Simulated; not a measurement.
**HfCl (model structure) sheet: optical absorption**

A sheet has no bulk dielectric constant, so the results for HfCl (model structure) are given per area. The structure is a model built here, which may or may not match a known phase.

Calculated with an electronic-structure code; DFT, PBE, plane-wave PAW, default files, scalar-relativistic, independent-particle optical response without local fields.

## 1. Set-up

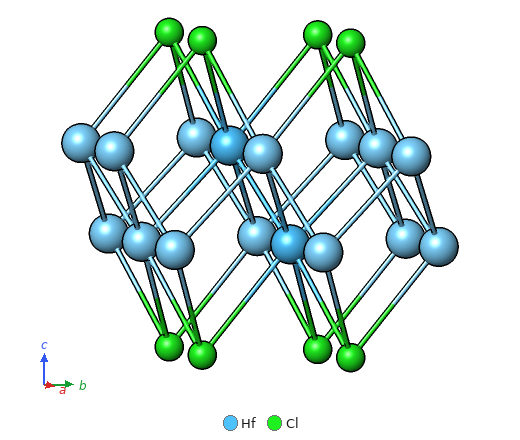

Start, viewed from the side, with the c axis up; hafnium blue, chlorine green. Some periodic images of atoms are drawn too.

The cell holds 4 atoms: 2 Hf and 2 Cl. Its edges and angles: a = 3.410 Å, b = 3.410 Å, c = 37.578 Å, α = 90.0°, β = 90.0°, γ = 60.0°. All Zr replaced by Hf in a single layer of ZrCl. Vacuum lies along c. The height across the vacuum is the one that the program set for its solve, not the one typed.

## 2. Relaxation

Spectra hang on bond lengths, so the cell is first brought to its minimum.

This step: DFT, PBE, plane-wave PAW, default files, scalar-relativistic, relaxation.

Contents of input.yaml:

```yaml
crystal:
  lattice:
    - [3.41, 0.0, 0.0]
    - [1.705, 2.95314663, 0.0]
    - [0.0, 0.0, 22.888944]
  atoms:
    - { symbol: Hf, position: [0.33333333, 0.33333333, 0.54550307] }
    - { symbol: Hf, position: [0.66666667, 0.66666667, 0.45449693] }
    - { symbol: Cl, position: [0.0, 0.0, 0.34951372] }
    - { symbol: Cl, position: [0.0, 0.0, 0.65048628] }
  periodic: [true, true, false]
kpoints:
  mp_grid: { grid: [9, 9, 1] }
scf:
  occupations: { method: fermi_dirac, width: 0.05 }
hamiltonian:
  xc: pbe
  pseudopotentials: { kind: paw }
output:
  forces: true
  stress: true
relax:
  f_tol: 0.02
  max_steps: 50
  cell: {}
```

On the command line:

```sh
$ dft run input.yaml --threads 4 --pin off --max-ram 8192MiB --backend cpu --events-out ev --progress --plain --runs-dir out
```

Numbers of over 12 decimals in the logs are rounded to 6 here.

What it wrote:

```text
Warning: crystal.periodic: the lattice vector that does not repeat stood 0.000° off the slab's normal, 22.889 Å along it as the deck builds it. The run solves the slab on a vector along the normal, 37.578 Å long, with every atom where it was (on the deck's vector they left 16.00 Å outside them, and the widest stretch free of ions among them is 2.40 Å). A fractional position that the run reports is one of the run's ce [...]
crystal.periodic: the lattice vector that does not repeat stood 0.000° off the slab's normal, 22.889 Å along it as the deck builds it. The run solves the slab on a vector along the normal, 37.578 Å long, with every atom where it was (on the deck's vector they left 16.00 Å outside them, and the widest stretch free of ions among them is 2.40 Å). A fractional position that the run reports is one of the run's cell, which [...]
Engine: dft, x86_64-unknown-linux-gnu
Pseudopotentials: kind: paw
Pseudopotential: Hf, paw, valence charge 26, recommended cutoff 420 eV (normal), Hf.paw
Pseudopotential: Cl, paw, valence charge 7, recommended cutoff 420 eV (normal), Cl.paw
Functional definition: PBE
  parameter kappa = 0.804
  parameter beta = 0.066725
  exchange = pbe_x(kappa = kappa, mu = beta*pi^2/3)
  correlation = pbe_c(beta = beta)
Crystal: 4 atoms, lattice volume = 378.418 Å³
Basis set: ecut = 420 eV, 7397 PW (Γ), exchange–correlation on 48×48×512 points (8 copies of the dense FFT grid, shifted against one another)
Bands: 40, of which v1, the nominal top of the filled ones, is band 33 counted from 1 (32 counted from 0)
Symmetry: 12 space group operations
Space group: P-3m1 (ITA 164), of the structure as read, at distance tolerance 7.2e-5 Å
k-points: 12 of 81
Non-local potential: Hf, projectors of the file, l = 0: 3, l = 1: 2, l = 2: 2, l = 3: 3
Non-local potential: Cl, projectors of the file, l = 0: 2, l = 1: 2, l = 2: 2
PAW form: soft (Blöchl's): semilocal exchange-correlation on the pseudo side does not see the compensation charge
PAW one-centre angular grid: Hf, 590 points (default); XC on 64 Gauss nodes
PAW one-centre angular grid: Cl, 110 points (default); XC on 64 Gauss nodes
Initial density: superposition of atomic densities (neutral atoms: chi_scale 0, normalization atom), corrected by the library's trained network
Initial wavefunctions: pseudopotential atomic-orbital guess
Functional: x = pbe(κ = 0.804, μ = 0.219515), c = pbe(β = 0.066725)
SCF iter   1: F=—  HF=-33604.240979 eV  |F-HF|=—  |Δ(HF+E_count)|=         —  Δρ=3.94e-3  dr2=3.07e-1  ethr=1.77e-3  ⟨swp⟩=13.9  Hψ=2874  notcnv=0
preconditioner: auto → LDOS  [insulator: Δε(μ)=0.216 eV  Ē_g=11.512 eV  σ=0.050 eV  W_gap=0.76  n_scr=24 (ndim 8)  ℏωp=13.5 eV  f_vac=0.733  D(μ)=0.73/eV (n_scr^D=6)  ε∞_Penn≈2.4  β→1.0]
SCF iter   2: F=—  HF=-33604.336356 eV  |F-HF|=—  |Δ(HF+E_count)|=   9.54e-2  Δρ=6.04e-3  dr2=9.14e-1  ethr=4.65e-4  ⟨swp⟩=4.4  Hψ=1035  notcnv=0  defer=7  recentre
SCF iter   3: F=—  HF=-33604.212094 eV  |F-HF|=—  |Δ(HF+E_count)|=   1.24e-1  Δρ=1.33e-3  dr2=2.51e-2  ethr=4.65e-4  ⟨swp⟩=3.8  Hψ=871  notcnv=0  defer=9
SCF iter   4: F=—  HF=-33604.211221 eV  |F-HF|=—  |Δ(HF+E_count)|=   8.73e-4  Δρ=2.88e-4  dr2=5.09e-4  ethr=3.81e-5  ⟨swp⟩=3.1  Hψ=822  notcnv=0  defer=9
SCF iter   5: F=—  HF=-33604.211450 eV  |F-HF|=—  |Δ(HF+E_count)|=   2.29e-4  Δρ=1.24e-4  dr2=7.06e-5  ethr=7.72e-7  ⟨swp⟩=3.2  Hψ=1154  notcnv=0  defer=9
SCF iter   6: F=—  HF=-33604.211483 eV  |F-HF|=—  |Δ(HF+E_count)|=   3.33e-5  Δρ=3.35e-5  dr2=2.81e-6  ethr=1.07e-7  ⟨swp⟩=3.5  Hψ=1092  notcnv=0  defer=9
SCF iter   7: F=—  HF=-33604.211488 eV  |F-HF|=—  |Δ(HF+E_count)|=   4.76e-6  Δρ=1.17e-5  dr2=1.04e-6  ethr=4.26e-9  ⟨swp⟩=3.3  Hψ=1139  notcnv=0  defer=9
SCF iter   8: F=-33604.211488 eV  HF=-33604.211488 eV  |F-HF|=1.25e-7  |Δ(HF+E_count)|=   2.55e-7  Δρ=3.63e-6  dr2=9.13e-8  ethr=1.52e-10  ⟨swp⟩=6.1  Hψ=2968  notcnv=0
SCF 1 converged in 8 iterations: F = -33604.211488 eV  dr2 = 9.13e-8
  greatest PAW one-centre occupation: 0.998 electrons in one spin orbital (limit 2), on the Hf atom at site 1 (counted from 0), in its partial waves of l = 0
relax step   1: F+E_penalty+E_count = -33604.21148836 eV  Δ(F+E_penalty+E_count) = +0.000e0 eV  max|allowed force component| = 5.153e0 eV/Å  Δτ_max = 0.0000 Å  P = -1.661 N/m  Ω = 378.418 Å³  fix = [c, alpha, beta]  reactions: c -0.000 N/m  (8 SCF iters, dr2 threshold 1.00e-7 eV, accepted)
Crystal: 4 atoms, lattice volume = 377.799 Å³
Basis set: ecut = 420 eV, 7373 PW (Γ), exchange–correlation on 48×48×512 points (8 copies of the dense FFT grid, shifted against one another)
Initial density: handed on by an earlier stage of this run
Initial wavefunctions: those handed on with the density
iter 1 solved again at ethr=1.59e-3 eV; its pass at ethr=3.10e-3 eV (dr2=1.05e0 eV) is discarded
SCF iter   1: F=—  HF=-33606.029113 eV  |F-HF|=—  |Δ(HF+E_count)|=         —  Δρ=8.31e-3  dr2=1.11e0  ethr=1.59e-3  ⟨swp⟩=2.0  Hψ=2991  notcnv=0
preconditioner: auto → LDOS  [insulator: Δε(μ)=0.144 eV  Ē_g=11.925 eV  σ=0.050 eV  W_gap=0.61  n_scr=24 (ndim 8)  ℏωp=13.5 eV  f_vac=0.740  D(μ)=1.15/eV (n_scr^D=8)  ε∞_Penn≈2.3  β→1.0]
SCF iter   2: F=—  HF=-33606.610799 eV  |F-HF|=—  |Δ(HF+E_count)|=   5.82e-1  Δρ=1.35e-2  dr2=3.95e0  ethr=1.59e-3  ⟨swp⟩=5.9  Hψ=1602  notcnv=0  defer=4  recentre
SCF iter   3: F=—  HF=-33605.850924 eV  |F-HF|=—  |Δ(HF+E_count)|=   7.60e-1  Δρ=2.53e-3  dr2=4.04e-2  ethr=1.59e-3  ⟨swp⟩=5.7  Hψ=1119  notcnv=0  defer=2
SCF iter   4: F=—  HF=-33605.845170 eV  |F-HF|=—  |Δ(HF+E_count)|=   5.75e-3  Δρ=7.23e-4  dr2=3.11e-3  ethr=6.11e-5  ⟨swp⟩=3.4  Hψ=1139  notcnv=0  defer=4
SCF iter   5: F=—  HF=-33605.844842 eV  |F-HF|=—  |Δ(HF+E_count)|=   3.28e-4  Δρ=2.23e-4  dr2=3.10e-4  ethr=4.72e-6  ⟨swp⟩=3.0  Hψ=993  notcnv=0  defer=4
SCF iter   6: F=—  HF=-33605.844944 eV  |F-HF|=—  |Δ(HF+E_count)|=   1.01e-4  Δρ=5.54e-5  dr2=1.96e-5  ethr=4.69e-7  ⟨swp⟩=3.2  Hψ=828  notcnv=0  defer=4
SCF iter   7: F=—  HF=-33605.844954 eV  |F-HF|=—  |Δ(HF+E_count)|=   1.01e-5  Δρ=1.27e-5  dr2=6.23e-7  ethr=2.96e-8  ⟨swp⟩=3.2  Hψ=998  notcnv=0  defer=4
SCF iter   8: F=-33605.844955 eV  HF=-33605.844955 eV  |F-HF|=2.70e-8  |Δ(HF+E_count)|=   7.33e-7  Δρ=3.76e-6  dr2=4.41e-8  ethr=6.06e-10  ⟨swp⟩=6.9  Hψ=2368  notcnv=0
SCF 2 converged in 8 iterations: F = -33605.844955 eV  dr2 = 4.41e-8
[...]
SCF iter   4: F=—  HF=-33606.467957 eV  |F-HF|=—  |Δ(HF+E_count)|=   1.59e-3  Δρ=2.97e-4  dr2=4.48e-4  ethr=9.44e-6  ⟨swp⟩=3.6  Hψ=1272  notcnv=0  defer=6
SCF iter   5: F=—  HF=-33606.467880 eV  |F-HF|=—  |Δ(HF+E_count)|=   7.67e-5  Δρ=9.42e-5  dr2=3.03e-5  ethr=6.78e-7  ⟨swp⟩=3.2  Hψ=980  notcnv=0  defer=6
SCF iter   6: F=—  HF=-33606.467895 eV  |F-HF|=—  |Δ(HF+E_count)|=   1.55e-5  Δρ=3.17e-5  dr2=2.80e-6  ethr=4.59e-8  ⟨swp⟩=3.7  Hψ=1156  notcnv=0  defer=6
SCF iter   7: F=—  HF=-33606.467899 eV  |F-HF|=—  |Δ(HF+E_count)|=   3.44e-6  Δρ=1.20e-5  dr2=4.94e-7  ethr=6.06e-10  ⟨swp⟩=7.3  Hψ=2639  notcnv=0
SCF iter   8: F=-33606.467899 eV  HF=-33606.467899 eV  |F-HF|=9.81e-8  |Δ(HF+E_count)|=   2.06e-7  Δρ=3.07e-6  dr2=2.22e-8  ethr=6.06e-10  ⟨swp⟩=5.1  Hψ=1883  notcnv=0
SCF 3 converged in 8 iterations: F = -33606.467899 eV  dr2 = 2.22e-8
relax step   3: F+E_penalty+E_count = -33606.46789903 eV  Δ(F+E_penalty+E_count) = -6.229e-1 eV  max|allowed force component| = 9.561e-1 eV/Å  Δτ_max = 0.1963 Å  P = -3.314 N/m  Ω = 374.369 Å³  energy of the carried Pulay correction = +1.337e-4 eV  fix = [c, alpha, beta]  reactions: c -0.000 N/m  (8 SCF iters, dr2 threshold 4.00e-7 eV, accepted)
[...]
relax step   4: F+E_penalty+E_count = -33606.67056286 eV  Δ(F+E_penalty+E_count) = -2.027e-1 eV  max|allowed force component| = 8.917e-1 eV/Å  Δτ_max = 0.1965 Å  P = +0.714 N/m  Ω = 369.433 Å³  energy of the carried Pulay correction = +2.987e-4 eV  fix = [c, alpha, beta]  reactions: c +0.000 N/m  (8 SCF iters, dr2 threshold 4.00e-7 eV, accepted)
[...]
relax step   5: F+E_penalty+E_count = -33606.72118190 eV  Δ(F+E_penalty+E_count) = -5.062e-2 eV  max|allowed force component| = 8.232e-2 eV/Å  Δτ_max = 0.0512 Å  P = +0.694 N/m  Ω = 371.140 Å³  energy of the carried Pulay correction = +2.414e-4 eV  fix = [c, alpha, beta]  reactions: c +0.000 N/m  (7 SCF iters, dr2 threshold 4.00e-7 eV, accepted)
[...]
relax step   6: F+E_penalty+E_count = -33606.72338534 eV  Δ(F+E_penalty+E_count) = -2.203e-3 eV  max|allowed force component| = 3.501e-2 eV/Å  Δτ_max = 0.0099 Å  P = +0.612 N/m  Ω = 372.165 Å³  energy of the carried Pulay correction = +2.071e-4 eV  fix = [c, alpha, beta]  reactions: c +0.000 N/m  (5 SCF iters, dr2 threshold 4.00e-7 eV, accepted)
[...]
relax step   7: F+E_penalty+E_count = -33606.72505905 eV  Δ(F+E_penalty+E_count) = -1.674e-3 eV  max|allowed force component| = 2.297e-4 eV/Å  Δτ_max = 0.0091 Å  P = +0.272 N/m  Ω = 374.170 Å³  energy of the carried Pulay correction = +1.403e-4 eV  fix = [c, alpha, beta]  reactions: c +0.000 N/m  (5 SCF iters, dr2 threshold 3.28e-7 eV, accepted)
[...]
relax step   8: F+E_penalty+E_count = -33606.72531682 eV  Δ(F+E_penalty+E_count) = -2.578e-4 eV  max|allowed force component| = 1.349e-3 eV/Å  Δτ_max = 0.0032 Å  P = -0.009 N/m  Ω = 375.540 Å³  energy of the carried Pulay correction = +9.491e-5 eV  fix = [c, alpha, beta]  reactions: c -0.000 N/m  (5 SCF iters, dr2 threshold 6.47e-8 eV, accepted)
Initial wavefunctions: pseudopotential atomic-orbital guess (no wavefunctions were taken with the density)
iter 1 solved again at ethr=2.74e-7 eV; its pass at ethr=3.10e-3 eV (dr2=1.81e-4 eV) is discarded
SCF iter   1: F=—  HF=-33606.725202 eV  |F-HF|=—  |Δ(HF+E_count)|=         —  Δρ=4.06e-6  dr2=2.01e-8  ethr=2.74e-7  ⟨swp⟩=6.0  Hψ=4961  notcnv=0
eigensolver tolerance schedule: the retry pair's looser diagonalisation over-reported the residual by 8985.08 of it (diagonalisation noise at 3.83 of the residual, at the tolerance the schedule requests for it); recorded, not acted on — ethr = c·dr2/N_el stays at c = 1.0e-1
preconditioner: auto → LDOS  [insulator: Δε(μ)=0.265 eV  Ē_g=12.630 eV  σ=0.050 eV  W_gap=0.80  n_scr=24 (ndim 8)  ℏωp=13.5 eV  f_vac=0.762  D(μ)=0.52/eV (n_scr^D=6)  ε∞_Penn≈2.2  β→1.0]
SCF iter   2: F=—  HF=-33606.725219 eV  |F-HF|=—  |Δ(HF+E_count)|=   1.63e-5  Δρ=4.50e-6  dr2=9.63e-8  ethr=3.04e-11  ⟨swp⟩=6.2  Hψ=2092  notcnv=0
SCF iter   3: F=—  HF=-33606.725218 eV  |F-HF|=—  |Δ(HF+E_count)|=   1.06e-7  Δρ=1.04e-6  dr2=5.30e-9  ethr=3.04e-11  ⟨swp⟩=3.6  Hψ=1245  notcnv=0
SCF iter   4: F=—  HF=-33606.725218 eV  |F-HF|=—  |Δ(HF+E_count)|=  2.11e-10  Δρ=3.24e-7  dr2=7.46e-10  ethr=8.02e-12  ⟨swp⟩=3.0  Hψ=1070  notcnv=0
SCF iter   5: F=—  HF=-33606.725218 eV  |F-HF|=—  |Δ(HF+E_count)|=   1.13e-9  Δρ=1.70e-7  dr2=3.39e-10  ethr=1.13e-12  ⟨swp⟩=3.2  Hψ=1064  notcnv=0
SCF iter   6: F=—  HF=-33606.725218 eV  |F-HF|=—  |Δ(HF+E_count)|=  9.46e-11  Δρ=8.80e-8  dr2=8.22e-11  ethr=1.00e-12  ⟨swp⟩=1.8  Hψ=682  notcnv=0
SCF iter   7: F=—  HF=-33606.725218 eV  |F-HF|=—  |Δ(HF+E_count)|=  2.11e-10  Δρ=3.85e-8  dr2=1.44e-11  ethr=1.00e-12  ⟨swp⟩=1.2  Hψ=515  notcnv=0
SCF iter   8: F=-33606.725218 eV  HF=-33606.725218 eV  |F-HF|=6.55e-11  |Δ(HF+E_count)|=  1.09e-10  Δρ=2.24e-8  dr2=4.48e-12  ethr=1.00e-12  ⟨swp⟩=9.4  Hψ=3152  notcnv=0
SCF 9 converged in 8 iterations: F = -33606.725218 eV  dr2 = 4.48e-12
relax step   9: F+E_penalty+E_count = -33606.72521840 eV  Δ(F+E_penalty+E_count) = +9.843e-5 eV  max|allowed force component| = 1.335e-3 eV/Å  Δτ_max = 0.0000 Å  P = -0.009 N/m  Ω = 375.540 Å³  fix = [c, alpha, beta]  reactions: c -0.000 N/m  stress off target by 9.05e-3 N/m on what of the cell is left free  SCF on the basis re-selected at this cell (its energy is not comparable with the rows above)  (8 SCF iters)
basis re-selected at this cell: Δ(F+E_penalty+E_count) = +9.843e-5 eV, ΔP = +0.000 N/m vs the last step (what re-selecting the basis moved, of the pressure what is left beyond the Pulay correction that the steps carried, after the strain that the cell walked since its last selection, with what the two solves' SCF thresholds leave and, on support functions, any second-order correction that the steps lacked; it is no m [...]
SCF converged after 8 iterations
Free energy (F): -33606.725218 eV
Harris-Foulkes:  -33606.725218 eV  (|F-HF|=6.55e-11)
Internal energy: -33606.720589 eV  (E = F + TS)
E sigma→0 (E₀):  -33606.722903 eV
Entropy (-TS):   -0.004630 eV (-1.157 meV/atom)
Fermi energy:    -3.452945 eV
--- Per-component energies (eV) ---
  E_band       = -1374.812013
  E_kinetic    = 1167.293611
  E_local      = -303340.083136  (includes V_loc(G=0)·N_el)
  E_nonlocal   = -2432.097809
  E_hartree    = 150575.325433
  E_xc         = -813.625144
  E_vxc        = -775.598417  (∫ρ·V_xc dr)
  E_paw        = -15172.353062  (= ΣΔE_a)
  E_vpaw       = 2855.023470  (= ΣTr[D̂ρ^β])
  E_aug_tail   = 0.000178  (compensation charges beyond the density's cutoff)
  E_ewald      = 136408.819340
  E_smearing   = -0.004630  (= −TS)
  E_closure    = -0.000000  (closes the sum)
  Σ components = -33606.725218   (vs F -33606.725218, Δ=0.00e0)
--- Forces (eV/Å), atoms counted from 1 ---
  atom   1  Hf    -0.00000000     0.00000000    -0.00133469
  atom   2  Hf     0.00000000    -0.00000000     0.00133469
  atom   3  Cl    -0.00000000     0.00000000     0.00119366
  atom   4  Cl    -0.00000000    -0.00000000    -0.00119366
  max |Σ_I F_I| component: 3.01e-17 eV/Å
--- 2D stress c σ (N/m, compression-positive) ---
       -0.009046       0.000000       0.000000
        0.000000      -0.009046      -0.000000
        0.000000      -0.000000      -0.000000
  P = ½ c Tr σ = -0.0090 N/m
--- Relaxed structure (8 steps of the walk, 8 accepted, 1 SCFs on fresh bases) ---
  F+E_penalty+E_count = -33606.72521840 eV   max|allowed force component| = 1.335e-3 eV/Å   (the final SCF, on the basis selected at the relaxed cell)
  cell:  # Å, volume = 375.5401 Å³
    - [3.397009, 0.0, 0]
    - [1.698504, 2.941896, 0]
    - [0, 0, 37.577888]
  atoms:
    - { symbol: Hf, position: [0.333333, 0.333333, 0.335057] }
    - { symbol: Hf, position: [0.666667, 0.666667, 0.274050] }
    - { symbol: Cl, position: [2.0462156084621247e-17, 0, 0.227375] }
    - { symbol: Cl, position: [-2.0462156084621247e-17, 0, 0.381731] }
```

It took 16 s on 4 threads of Intel Xeon Platinum 8559C (Emerald Rapids), shared host; peak memory 0.85 GiB.

With the open boundary the program solves in a cell lengthened to 37.6 Å along the normal; volumes below are of that cell.

Step by step:

```csv
step,energy less that of the first step (eV),largest force component (eV/Å),volume (Å³)
1,0.0000,5.1527,378.42
2,-1.6335,1.9920,377.80
3,-2.2564,0.9561,374.37
4,-2.4591,0.8917,369.43
5,-2.5097,0.0823,371.14
6,-2.5119,0.0350,372.16
7,-2.5136,0.0002,374.17
8,-2.5138,0.0013,375.54
9*,-2.5137,0.0013,375.54
```

Relaxation steps marked * repeat the geometry before them on a plane-wave basis chosen anew for their cell, so energy and pressure can jump there.

The run keeps the 12 symmetry operations that it works with, so distortions that break them were not tested.

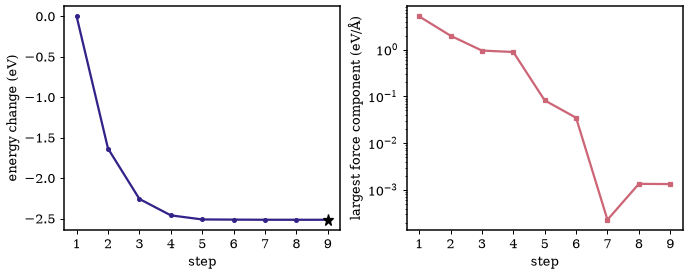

Energy and largest force along the relaxation. Stars mark steps on a basis chosen anew.

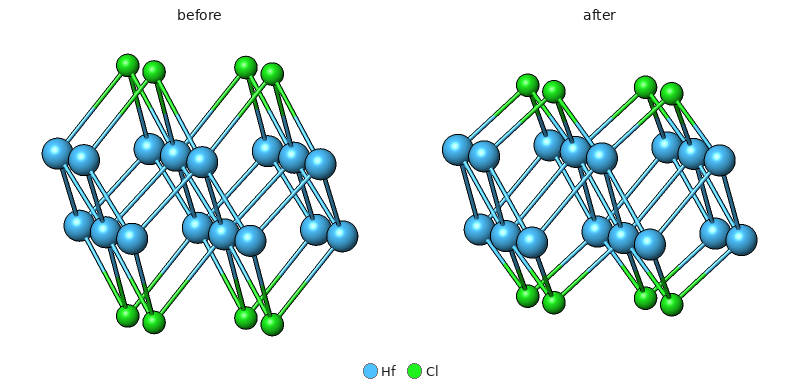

The structure before and after the relaxation, drawn at the same scale.

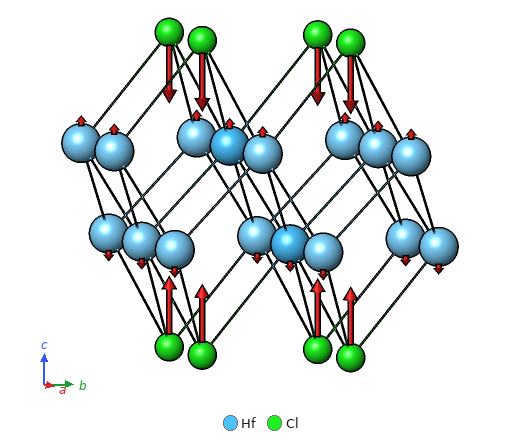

Displacements in the relaxation, exaggerated, measured against the changing cell; the longest in the cell stands for 0.54 Å. Some periodic images of atoms are drawn too.

```csv
cell as run,before,after,change
a (Å),3.410,3.397,-0.4 %
b (Å),3.410,3.397,-0.4 %
```

The atoms that moved most (Å, along periodic axes as changes of fractional coordinates times the final cell, across vacuum about the mean position):

```csv
atom,dx,dy,dz,length
Cl4,0.000,0.000,-0.544,0.544
Cl3,0.000,0.000,0.544,0.544
Hf2,0.000,0.000,-0.105,0.105
Hf1,0.000,0.000,0.105,0.105
```

The relaxed structure:

```cif
data_structure
_symmetry_space_group_name_H-M 'P 1'
_symmetry_Int_Tables_number 1
_cell_length_a 3.3970
_cell_length_b 3.3970
_cell_length_c 37.5779
_cell_angle_alpha 90.000
_cell_angle_beta 90.000
_cell_angle_gamma 60.000
_cell_volume 375.54
loop_
_atom_site_label
_atom_site_type_symbol
_atom_site_fract_x
_atom_site_fract_y
_atom_site_fract_z
_atom_site_occupancy
Hf1 Hf 0.33333 0.33333 0.33506 1
Hf2 Hf 0.66667 0.66667 0.27405 1
Cl3 Cl 0.00000 0.00000 0.22738 1
Cl4 Cl 0.00000 0.00000 0.38173 1
```

The relaxation ends with a largest force component of 0.0013 eV/Å.

(Part 1 of 2 ends here.)

[Logs are printed without paths, hosts, clocks, repeated set-up lines and the standing remarks that a program may print on its own settings, such as how far it seeks lower states.]

[Hosts, paths, dates, database ids (printed as entryN), source tags and the programs' standing remarks are cut or masked in the printed files.]
